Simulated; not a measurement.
# Zr3Ti2N5: from a guess to a relaxed structure, part 2 of 4

The task: take a trial cell of Zr3Ti2N5 to zero force and stress.

DFT PBE, scalar-relativistic, plane waves, PAW. Earlier steps stand in the parts before.

**3. Rough relaxation on the coarse mesh**

The input, input.yaml:

```yaml
crystal:
  lattice:
    - [-1.66559508, 1.66559508, 11.77753575]
    - [1.66559508, -1.66559508, 11.77753575]
    - [1.66559508, 1.66559508, -11.77753575]
  atoms:
    - { symbol: Zr, position: [0.4, 0.4, 0.0] }
    - { symbol: Zr, position: [0.0, 0.0, 0.0] }
    - { symbol: Zr, position: [0.6, 0.6, 0.0] }
    - { symbol: Ti, position: [0.8, 0.8, 0.0], spin: 1.0 }
    - { symbol: Ti, position: [0.2, 0.2, 0.0], spin: 1.0 }
    - { symbol: "N", position: [0.7, 0.7, 0.0] }
    - { symbol: "N", position: [0.3, 0.3, 0.0] }
    - { symbol: "N", position: [0.9, 0.9, 0.0] }
    - { symbol: "N", position: [0.5, 0.5, 0.0] }
    - { symbol: "N", position: [0.1, 0.1, 0.0] }
basis:
  ecutwfc: 420
kpoints:
  mp_grid: { grid: [8, 8, 8] }
hamiltonian:
  xc: pbe
scf:
  occupations: { method: gaussian, width: 0.1 }
  lower_state_search: "off"
output:
  forces: true
  stress: true
  eigenvalues: true
  populations: true
magnetization:
  spin_polarized: true
relax:
  adjacent_minimum: "off"
  f_tol: 0.04
  max_steps: 70
  cell: { stress_tol: 0.4 }
```

Started as:

```bash
dft run input.yaml --threads 4 --pin off --max-ram 8192MiB --backend cpu --events-out ev --progress --plain --runs-dir out
```

The program printed:

```text
Warning: RAYON_NUM_THREADS=4 ignored (pool sized by the plan → 4); use --threads N
basis.fft_grid_basis auto: the FFT boxes are laid along the combinations [[1, 0, 1], [0, 1, 1], [0, 0, 1]] of the cell's own vectors, 3.331, 3.331 and 12.011 Å long. The dense box has 24×24×81 points. Along the cell's own vectors, as sized, it would have 81×81×81, 11.39 times as many. Of the 16 symmetry operations that the crystal satisfies within crystal.symmetry.tolerance (time reversal apart; of a slab, those that keep its plane) the dense box along the cell's own vectors carries 16, and the one as laid loses 12 of those. basis.fft_grid_basis: typed keeps the cell's own vectors: state it where this run's energies or levels are differenced outside the engine with another run's, or held beside a run that keeps those vectors.
Engine: dft, aarch64-unknown-linux-gnu
Pseudopotentials: kind: paw
Pseudopotential: Zr, paw, valence charge 12, recommended cutoff 420 eV (normal), Zr.paw
Pseudopotential: Ti, paw, valence charge 12, recommended cutoff 420 eV (normal), Ti.paw
Pseudopotential: N, paw, valence charge 5, recommended cutoff 420 eV (normal), N.paw
Functional definition: PBE
  parameter kappa = 0.804
  parameter beta = 0.06672455060314922
  exchange = pbe_x(kappa = kappa, mu = beta*pi^2/3)
  correlation = pbe_c(beta = beta)
Crystal: 10 atoms, lattice volume = 130.693 Å³
Basis set: ecut = 420 eV, 2571 PW (Γ), FFT grids on a1+a3, a2+a3, a3, exchange–correlation on 48×48×162 points (8 copies of the dense FFT grid, shifted against one another)
Bands: 54, of which v1, the nominal top of the filled ones, is band 43 counted from 1 (42 counted from 0)
Symmetry: 16 space group operations
Space group: I4/mmm (ITA 139), of the structure as read, at distance tolerance 5.1e-5 Å
Magnetic group: BNS 139.531 (UNI 1191), of the structure as read, at distance tolerance 5.1e-5 Å
k-points: 59 of 512
Non-local potential: Zr, projectors of the file, l = 0: 3, l = 1: 2, l = 2: 2, l = 3: 2
Non-local potential: Ti, projectors of the file, l = 0: 3, l = 1: 2, l = 2: 3, l = 3: 1
Non-local potential: N, projectors of the file, l = 0: 2, l = 1: 2, l = 2: 1
PAW form: soft (Blöchl's): semilocal exchange-correlation on the pseudo side does not see the compensation charge
PAW one-centre angular grid: Zr, 590 points (default); XC on 64 Gauss nodes
PAW one-centre angular grid: Ti, 590 points (default); XC on 64 Gauss nodes
PAW one-centre angular grid: N, 110 points (default); XC on 64 Gauss nodes
Initial density: superposition of atomic densities (chi_scale 0.1, normalization cell, long waves 20 % of neutral atoms (reshape's long-wave potential 1.20 eV rms, cloud 2.46 Å wide))
Starting moments: Σ|m| = 2 μB on 2 of 10 sites
Initial wavefunctions: pseudopotential atomic-orbital guess
Functional: x = pbe(κ = 0.804, μ = 0.2195149727645171), c = pbe(β = 0.06672455060314922)
SCF iter   1: F=—  HF=-19490.454014 eV  |F-HF|=—  |Δ(HF+E_count)|=         —  Δρ=7.29e-2 (↑7.29e-2 ↓2.95e-2)  dr2=9.72e1  dr2_m=1.20e0  M=0.113 μB ∫|m|=0.372 μB  β_m=0.30  ethr=3.10e-3  ⟨swp⟩=4.8  Hψ=23816  notcnv=0
preconditioner: auto → Kerker (q_TF=auto, 2.540 Å⁻¹)  [metal: Δε(μ)=0.002 eV  Ē_g=8.462 eV  σ=0.100 eV  W_gap=0.01  n_scr=32 (ndim 8)  ℏωp=21.8 eV  f_vac=0.000  D(μ)=4.32/eV (n_scr^D=32)]
spin=Collinear: Kerker preconditioning applied to the charge; magnetization (m = ρ↑ − ρ↓) channel mixes plain (no charge-response kernel on spin).
SCF iter   2: F=—  HF=-19487.077224 eV  |F-HF|=—  |Δ(HF+E_count)|=    3.38e0  Δρ=3.75e-2 (↑3.75e-2 ↓2.09e-2)  dr2=3.90e1  dr2_m=4.38e-1  M=0.342 μB ∫|m|=0.570 μB  β_m=0.30  ethr=3.10e-3  ⟨swp⟩=3.4  Hψ=13492  notcnv=0  defer=480
SCF iter   3: F=—  HF=-19486.025803 eV  |F-HF|=—  |Δ(HF+E_count)|=    1.05e0  Δρ=2.97e-2 (↑2.02e-2 ↓2.97e-2)  dr2=3.17e0  dr2_m=4.96e-2  M=0.832 μB ∫|m|=0.984 μB  β_m=0.30  ethr=3.10e-3  ⟨swp⟩=4.6  Hψ=14910  notcnv=0  defer=420
SCF iter   4: F=—  HF=-19486.692297 eV  |F-HF|=—  |Δ(HF+E_count)|=   6.66e-1  Δρ=3.98e-2 (↑3.98e-2 ↓1.67e-2)  dr2=2.74e1  dr2_m=2.27e-1  M=0.259 μB ∫|m|=0.413 μB  β_m=0.30  ethr=3.10e-3  ⟨swp⟩=3.6  Hψ=14539  notcnv=0  defer=391
SCF iter   5: F=—  HF=-19485.511405 eV  |F-HF|=—  |Δ(HF+E_count)|=    1.18e0  Δρ=9.71e-3 (↑9.71e-3 ↓7.58e-3)  dr2=7.27e-1  dr2_m=4.86e-2  M=0.475 μB ∫|m|=0.591 μB  β_m=0.30  ethr=3.10e-3  ⟨swp⟩=3.6  Hψ=12663  notcnv=0  defer=403
SCF iter   6: F=—  HF=-19485.457461 eV  |F-HF|=—  |Δ(HF+E_count)|=   5.39e-2  Δρ=7.78e-3 (↑3.35e-3 ↓7.78e-3)  dr2=2.42e-1  dr2_m=2.06e-2  M=0.526 μB ∫|m|=0.614 μB  β_m=0.30  ethr=8.55e-4  ⟨swp⟩=2.6  Hψ=8634  notcnv=0  defer=415
SCF iter   7: F=—  HF=-19485.458056 eV  |F-HF|=—  |Δ(HF+E_count)|=   5.95e-4  Δρ=8.25e-3 (↑8.25e-3 ↓2.16e-3)  dr2=4.03e-1  dr2_m=2.44e-2  M=0.408 μB ∫|m|=0.498 μB  β_m=0.30  ethr=2.85e-4  ⟨swp⟩=2.5  Hψ=8283  notcnv=0  defer=425
SCF iter   8: F=—  HF=-19485.451720 eV  |F-HF|=—  |Δ(HF+E_count)|=   6.34e-3  Δρ=5.75e-3 (↑5.75e-3 ↓1.75e-3)  dr2=7.89e-2  dr2_m=1.44e-2  M=0.400 μB ∫|m|=0.476 μB  β_m=0.30  ethr=2.85e-4  ⟨swp⟩=2.2  Hψ=7549  notcnv=0  defer=411
Mixer restart at iter 8: flushing history
spin-set hold released at iteration 8 (site moments contracting): the magnetisation degrees of freedom join the quasi-Newton model from the next iteration; the mixer history was flushed
SCF iter   9: F=—  HF=-19485.450223 eV  |F-HF|=—  |Δ(HF+E_count)|=   1.50e-3  Δρ=2.73e-3 (↑2.61e-3 ↓2.73e-3)  dr2=2.56e-3  dr2_m=8.14e-3  M=0.396 μB ∫|m|=0.461 μB  β_m=0.39  ethr=9.28e-5  ⟨swp⟩=2.1  Hψ=7517  notcnv=0  defer=411
SCF iter  10: F=—  HF=-19485.451886 eV  |F-HF|=—  |Δ(HF+E_count)|=   1.66e-3  Δρ=2.40e-3 (↑2.40e-3 ↓1.98e-3)  dr2=8.34e-4  dr2_m=5.53e-3  M=0.363 μB ∫|m|=0.421 μB  β_m=0.22  ethr=3.01e-6  ⟨swp⟩=1.6  Hψ=6877  notcnv=0  defer=411
SCF iter  11: F=—  HF=-19485.453699 eV  |F-HF|=—  |Δ(HF+E_count)|=   1.81e-3  Δρ=1.67e-3 (↑1.67e-3 ↓1.60e-3)  dr2=3.13e-4  dr2_m=3.12e-3  M=0.319 μB ∫|m|=0.366 μB  β_m=0.34  ethr=9.81e-7  ⟨swp⟩=2.0  Hψ=7716  notcnv=0  defer=411
SCF iter  12: F=—  HF=-19485.455780 eV  |F-HF|=—  |Δ(HF+E_count)|=   2.08e-3  Δρ=1.01e-3 (↑1.01e-3 ↓7.46e-4)  dr2=2.95e-4  dr2_m=8.97e-4  M=0.242 μB ∫|m|=0.272 μB  β_m=0.59  ethr=3.68e-7  ⟨swp⟩=2.3  Hψ=10878  notcnv=0  defer=411
SCF iter  13: F=—  HF=-19485.457623 eV  |F-HF|=—  |Δ(HF+E_count)|=   1.84e-3  Δρ=2.96e-4 (↑2.14e-4 ↓2.96e-4)  dr2=6.80e-5  dr2_m=6.21e-5  M=0.095 μB ∫|m|=0.101 μB  β_m=0.80  ethr=3.47e-7  ⟨swp⟩=2.8  Hψ=11884  notcnv=0  defer=412
SCF iter  14: F=—  HF=-19485.457852 eV  |F-HF|=—  |Δ(HF+E_count)|=   2.30e-4  Δρ=1.38e-4 (↑1.38e-4 ↓9.94e-5)  dr2=8.85e-5  dr2_m=1.21e-5  M=0.031 μB ∫|m|=0.031 μB  β_m=0.90  ethr=8.01e-8  ⟨swp⟩=2.4  Hψ=11782  notcnv=0  defer=411
SCF iter  15: F=—  HF=-19485.457886 eV  |F-HF|=—  |Δ(HF+E_count)|=   3.36e-5  Δρ=9.52e-5 (↑9.18e-5 ↓9.52e-5)  dr2=6.41e-5  dr2_m=3.00e-6  M=0.011 μB ∫|m|=0.011 μB  β_m=0.85  ethr=8.01e-8  ⟨swp⟩=2.1  Hψ=10389  notcnv=0  defer=408
SCF iter  16: F=—  HF=-19485.457887 eV  |F-HF|=—  |Δ(HF+E_count)|=   1.47e-6  Δρ=2.28e-5 (↑1.76e-5 ↓2.28e-5)  dr2=4.03e-6  dr2_m=3.18e-7  M=0.002 μB ∫|m|=0.002 μB  β_m=0.93  ethr=7.55e-8  ⟨swp⟩=2.1  Hψ=8075  notcnv=0  defer=408
SCF iter  17: F=—  HF=-19485.457888 eV  |F-HF|=—  |Δ(HF+E_count)|=   5.90e-7  Δρ=1.47e-5 (↑1.47e-5 ↓9.86e-6)  dr2=2.45e-6  dr2_m=5.65e-8  M=-0.000 μB ∫|m|=0.001 μB  β_m=0.96  ethr=4.74e-9  ⟨swp⟩=2.3  Hψ=9102  notcnv=0  defer=408
SCF iter  18: F=—  HF=-19485.457888 eV  |F-HF|=—  |Δ(HF+E_count)|=   4.96e-8  Δρ=4.20e-6 (↑4.20e-6 ↓3.34e-6)  dr2=2.24e-7  dr2_m=3.31e-9  M=0.000 μB ∫|m|=0.000 μB  β_m=0.86  ethr=2.89e-9  ⟨swp⟩=1.6  Hψ=6786  notcnv=0  defer=408
iter 19 did not close the SCF: its close was put off for a magnetic moment that had not settled (scf_convergence_deferred on its scf_iter line)
SCF iter  19: F=-19485.457888 eV  HF=-19485.457888 eV  |F-HF|=2.20e-9  |Δ(HF+E_count)|=   6.74e-9  Δρ=1.13e-6 (↑1.13e-6 ↓9.83e-7)  dr2=3.77e-9  dr2_m=6.53e-10  M=0.000 μB ∫|m|=0.000 μB  β_m=0.88  ethr=1.18e-10  ⟨swp⟩=12.6  Hψ=26390  notcnv=0
iter 20 did not close the SCF: its close was put off for a magnetic moment that had not settled (scf_convergence_deferred on its scf_iter line)
SCF iter  20: F=-19485.457888 eV  HF=-19485.457888 eV  |F-HF|=2.01e-9  |Δ(HF+E_count)|=   1.04e-9  Δρ=7.71e-7 (↑4.31e-7 ↓7.71e-7)  dr2=2.47e-9  dr2_m=2.35e-10  M=0.000 μB ∫|m|=0.000 μB  β_m=0.86  ethr=4.44e-12  ⟨swp⟩=1.0  Hψ=15605  notcnv=0
SCF iter  21: F=-19485.457888 eV  HF=-19485.457888 eV  |F-HF|=3.42e-9  |Δ(HF+E_count)|=  7.39e-10  Δρ=4.09e-7 (↑4.09e-7 ↓2.66e-7)  dr2=3.54e-9  dr2_m=2.32e-11  M=-0.000 μB ∫|m|=0.000 μB  ethr=2.90e-12  ⟨swp⟩=1.0  Hψ=17340  notcnv=0
WARN: the starting moments were not kept: the SCF closed with an absolute magnetisation of 2.9e-5 μB, where they sum to 2 μB in size (2 sites). That is at most 0.1 of that sum. Measured as dr2_m measures the in/out step, that magnetisation stands 1.6e-10 eV from none, at or under the dr2_threshold of 1.0e-7 eV: it is no larger than a step whose dr2_m would equal this threshold. The system may hold no moment; this SCF shows only that its start led to no more than that. To try another start: raise the starting moments (crystal.atoms[].spin, magnetization.per_species, magnetization.initial_magnetization, or on a non-collinear deck that types none of these the spinor_matrix: blocks that start its atoms; where the total moment is fixed, keep their sum and leave initial_magnetization as it is; typed ones take the place of any that the run laid by itself, positive ones on a crystal's lanthanoids without a Hubbard term where scf.initial_density.shell_occupations: [] is typed) or, if the notice of its spin-set hold's release reads "site moments contracting" or "site moments show no strong build", lengthen the hold (scf.mixing.spin_hold: { on: { confirm: 4 } }). Each may lead to a state that holds a moment. A second SCF, from the converged charge density, with the starting moments and any scf.initial_density.shell_occupations laid on it anew, would have followed, and was not run: the deck does not ask for one (magnetization.retry_lost_moments is false, the default). To let it run, set magnetization.retry_lost_moments: true and run the deck again, where that key's refused combinations let it; where memory then withholds it, that run's warning says so.
SCF 1 converged in 21 iterations: F = -19485.457888 eV  dr2 = 3.54e-9
relax step   1: F+E_penalty+E_count = -19485.45788805 eV  Δ(F+E_penalty+E_count) = +0.000e0 eV  max|allowed force component| = 7.482e-1 eV/Å  Δτ_max = 0.0000 Å  P = -27.252 GPa  Ω = 130.693 Å³  (21 SCF iters, dr2 threshold 1.00e-7 eV, accepted)
[... 22 lines left out ...]
relax step   2: F+E_penalty+E_count = -19487.43700714 eV  Δ(F+E_penalty+E_count) = -1.979e0 eV  max|allowed force component| = 7.390e-1 eV/Å  Δτ_max = 0.0496 Å  P = -0.643 GPa  Ω = 112.806 Å³  energy of the carried Pulay correction = +4.116e-2 eV  (12 SCF iters, dr2 threshold 1.00e-6 eV, accepted)
[... 16 lines left out ...]
relax step   3: F+E_penalty+E_count = -19487.61617027 eV  Δ(F+E_penalty+E_count) = -1.792e-1 eV  max|allowed force component| = 7.635e-2 eV/Å  Δτ_max = 0.0732 Å  P = +2.786 GPa  Ω = 111.266 Å³  energy of the carried Pulay correction = +4.499e-2 eV  (9 SCF iters, dr2 threshold 1.00e-6 eV, accepted)
[... 17 lines left out ...]
relax step   4: F+E_penalty+E_count = -19487.62433839 eV  Δ(F+E_penalty+E_count) = -8.168e-3 eV  max|allowed force component| = 4.825e-2 eV/Å  Δτ_max = 0.0076 Å  P = -0.340 GPa  Ω = 112.652 Å³  energy of the carried Pulay correction = +4.154e-2 eV  (8 SCF iters, dr2 threshold 1.00e-6 eV, accepted)
[... 13 lines left out ...]
relax step   5: F+E_penalty+E_count = -19487.62508895 eV  Δ(F+E_penalty+E_count) = -7.506e-4 eV  max|allowed force component| = 2.659e-2 eV/Å  Δτ_max = 0.0027 Å  P = -0.013 GPa  Ω = 112.524 Å³  energy of the carried Pulay correction = +4.186e-2 eV  (7 SCF iters, dr2 threshold 1.46e-7 eV, accepted)
[... 13 lines left out ...]
relax step   6: F+E_penalty+E_count = -19487.60353604 eV  Δ(F+E_penalty+E_count) = +2.155e-2 eV  max|allowed force component| = 2.569e-2 eV/Å  Δτ_max = 0.0000 Å  P = -0.326 GPa  Ω = 112.524 Å³  stress off target by 3.51e-1 GPa  SCF on the basis re-selected at this cell (its energy is not comparable with the rows above)  (6 SCF iters)
basis re-selected at this cell: Δ(F+E_penalty+E_count) = +2.155e-2 eV, ΔP = -0.313 GPa vs the last step (what re-selecting the basis moved, of the pressure what is left beyond the Pulay correction that the steps carried, after the strain that the cell walked since its last selection, with what the two solves' SCF thresholds leave and, on support functions, any second-order correction that the steps lacked; it is no measure of the basis error at this ecutwfc). The dense FFT grid was sized anew with the basis: this SCF ran on 24×24×80 points, the steps before it on 24×24×81, so part of this shift can come from that change (see relax.cell in the input reference). This SCF's stress stands 3.51e-1 GPa from its target on what of the cell is left free (relax.cell.stress_tol is 4.00e-1 GPa) and its largest allowed force component is 2.57e-2 eV/Å (relax.f_tol is 4.00e-2 eV/Å): within both
SCF converged after 6 iterations
Magnetization: 0.0000 μB (42.5000 up, 42.5000 down)
Absolute magnetization: 0.0000 μB (∫|ρ↑−ρ↓|, with the PAW one-centre terms)
Spin contamination: 0.0000 ħ² per cell (⟨S²⟩ above its minimum at these occupations)
Per-site moments (μB) at R_I (Å): [(1.7478763732385113e-8, 0.9064978334675761), (6.024660781090468e-9, 0.9264545210117192), (1.7478763719307858e-8, 0.9064978334675757), (4.2352770763118717e-7, 0.8415662699543219), (4.2352770772645805e-7, 0.8415662699543205), (-9.012659977966509e-8, 0.8415662699543219), (-9.012659983591859e-8, 0.8415662699543205), (-8.198020055525714e-9, 0.9196095277472646), (-4.58068014914127e-9, 0.9264545210117192), (-8.198020077605198e-9, 0.9196095277472646)]
Free energy (F): -19487.603536 eV
Harris-Foulkes:  -19487.603536 eV  (|F-HF|=9.13e-10)
Internal energy: -19487.582401 eV  (E = F + TS)
E sigma→0 (E₀):  -19487.592969 eV
Entropy (-TS):   -0.021135 eV (-2.113 meV/atom)
Fermi energy:    17.102842 eV
--- Per-component energies (eV) ---
  E_band       = -286.783048
  E_kinetic    = 2212.805917
  E_local      = -3658.267482  (includes V_loc(G=0)·N_el)
  E_nonlocal   = 472.762499
  E_hartree    = 1285.784210
  E_xc         = -991.487828
  E_vxc        = -1213.829258  (∫ρ·V_xc dr)
  E_paw        = -11589.082583  (= ΣΔE_a)
  E_vpaw       = -671.822516  (= ΣTr[D̂ρ^β])
  E_aug_tail   = 0.000869  (compensation charges beyond the density's cutoff)
  E_ewald      = -7220.098003
  E_smearing   = -0.021135  (= −TS)
  E_closure    = 0.000000  (closes the sum)
  Σ components = -19487.603536   (vs F -19487.603536, Δ=0.00e0)
--- Forces (eV/Å), atoms counted from 1 ---
  atom   1  Zr     0.00000000     0.00000000    -0.02569112
  atom   2  Zr     0.00000000     0.00000000    -0.00000000
  atom   3  Zr    -0.00000000    -0.00000000     0.02569112
  atom   4  Ti     0.00000000     0.00000000     0.00327733
  atom   5  Ti     0.00000000    -0.00000000    -0.00327733
  atom   6  N      0.00000000     0.00000000    -0.01841316
  atom   7  N      0.00000000    -0.00000000     0.01841316
  atom   8  N      0.00000000    -0.00000000     0.01018793
  atom   9  N     -0.00000000     0.00000000     0.00000000
  atom  10  N      0.00000000     0.00000000    -0.01018793
  max |Σ_I F_I| component: 6.94e-18 eV/Å
--- Stress (GPa, compression-positive) ---
       -0.350672      -0.000000      -0.000000
       -0.000000      -0.350672       0.000000
        0.000000       0.000000      -0.276079
  P = ⅓ Tr σ = -0.3258 GPa (-3.258 kbar)
--- Band table (eV; the first three rows and the last of 118) ---
  k-point 0 ↑: bands = ["-40.7723", "-40.7152", "-32.3848", "-32.2706", "-32.2334", "-17.1303", "-17.0050", "-17.0050", "-16.9200", "-16.8970", "-16.8970", "-10.8854", "-10.5455", "-10.2916", "-10.2916", "-10.2048", "-10.1344", "-10.1344", "-10.0475", "-10.0475", "0.6688", "1.3663", "1.3838", "1.4621", "1.8604", "11.5287", "11.6046", "11.6692", "11.7876", "13.6405", "13.6405", "13.8420", "13.8420", "13.8778", "13.9868", "13.9868", "13.9942", "13.9942", "14.2416", "14.6541", "14.6771", "14.6771", "15.4644", "15.5023", "16.6387", "16.6387", "16.7334", "17.5725", "17.9147", "18.2425", "18.6898", "18.6898", "18.8782", "18.8782"]
[... 3 lines left out ...]
--- Relaxed structure (5 steps of the walk, 5 accepted, 1 SCFs on fresh bases) ---
  F+E_penalty+E_count = -19487.60353604 eV   max|allowed force component| = 2.569e-2 eV/Å   (the final SCF, on the basis selected at the relaxed cell)
  cell:  # Å, volume = 112.5245 Å³
    - [-1.5881267254989608, 1.5881267254989608, 11.15364047214442]
    - [1.5881267254989608, -1.5881267254989608, 11.15364047214442]
    - [1.5881267254989608, 1.5881267254989608, -11.15364047214442]
  atoms:
    - { symbol: Zr, position: [0.3946843568728286, 0.3946843568728286, 6.028188173832068e-34] }
    - { symbol: Zr, position: [1.0310360834046084e-19, 1.0310360834046085e-19, 4.051571747678666e-35] }
    - { symbol: Zr, position: [0.6053156431271713, 0.6053156431271713, 8.484407721762211e-34] }
    - { symbol: Ti, position: [0.7952864051574767, 0.7952864051574767, 4.747102743600006e-34] }
    - { symbol: Ti, position: [0.20471359484252336, 0.20471359484252336, -1.8935030282683319e-34] }
    - { symbol: N, position: [0.7038292410355963, 0.7038292410355963, 1.042856951718946e-33] }
    - { symbol: N, position: [0.2961707589644036, 0.2961707589644036, 7.185940422683886e-34] }
    - { symbol: N, position: [0.8952249156586063, 0.8952249156586063, 1.1176868521733446e-33] }
    - { symbol: N, position: [0.5, 0.5, 6.388507287794059e-34] }
    - { symbol: N, position: [0.10477508434139367, 0.10477508434139367, 1.8643789939206717e-34] }
--- Löwdin populations: 10 sites ---
  site symbol       q [e]    m [muB]
     0     Zr     11.2413     0.0000
     1     Zr     11.2419     0.0000
     2     Zr     11.2413     0.0000
     3     Ti     11.1138     0.0000
     4     Ti     11.1138     0.0000
     5      N      5.7804    -0.0000
     6      N      5.7804    -0.0000
     7      N      5.7280    -0.0000
     8      N      5.7098    -0.0000
     9      N      5.7280    -0.0000
  spilling = 0.003781 (of n_electrons = 85.000000)
```

Run time: 1.9 min. Hardware: 4 threads of Arm Neoverse V1, shared host; peak memory 0.94 GiB.

The steps of the relaxation:

```csv
step,energy from step 1 (eV/cell),largest force component (eV/Å),pressure (GPa),volume (Å³)
1,0.0000,0.7482,-27.25,130.69
2,-1.9791,0.7390,-0.64,112.81
3,-2.1583,0.0764,2.79,111.27
4,-2.1665,0.0483,-0.34,112.65
5,-2.1672,0.0266,-0.01,112.52
6,-2.1456,0.0257,-0.33,112.52
```

Step 1 is the start. Step 6 repeats the geometry before it on a plane-wave basis chosen anew for that cell, so its energy need not be comparable with the rows above.

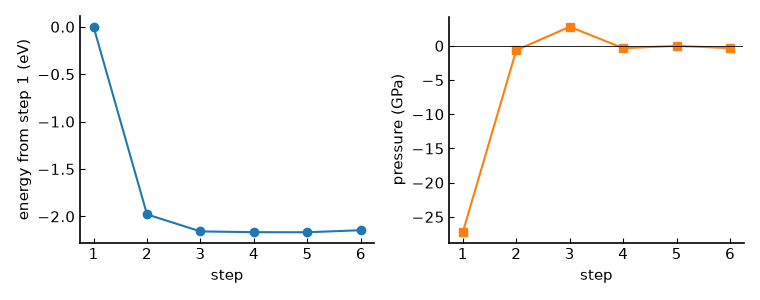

Energy and pressure along the relaxation.

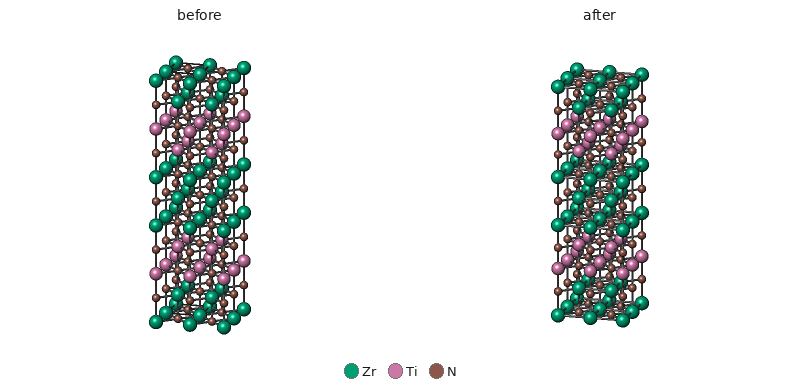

Before and after, at one scale.

Lengths and angles in the start's conventional setting:

|  | before | after | change |
| --- | --- | --- | --- |
| a (Å) | 3.331 | 3.176 | -4.7 % |
| b (Å) | 3.331 | 3.176 | -4.7 % |
| c (Å) | 23.555 | 22.307 | -5.3 % |
| volume (Å³/atom) | 13.07 | 11.25 | -13.9 % |
| shortest distance (Å) | 2.356 | 2.040 | -13.4 % |
| space group (0.01 Å) | I4/mmm | I4/mmm | same |

The run keeps the 16 symmetry operations of the start, so it could not have lowered the symmetry.

By site:

```csv
atom,Löwdin electrons
Zr1,11.24
Zr2,11.24
Zr3,11.24
Ti4,11.11
Ti5,11.11
N6,5.78
N7,5.78
N8,5.73
N9,5.71
N10,5.73
```

The Löwdin counts miss 0.32 of the 85 electrons, which the atomic orbitals do not span, so they are no charges.

[end of part 2 of 4]
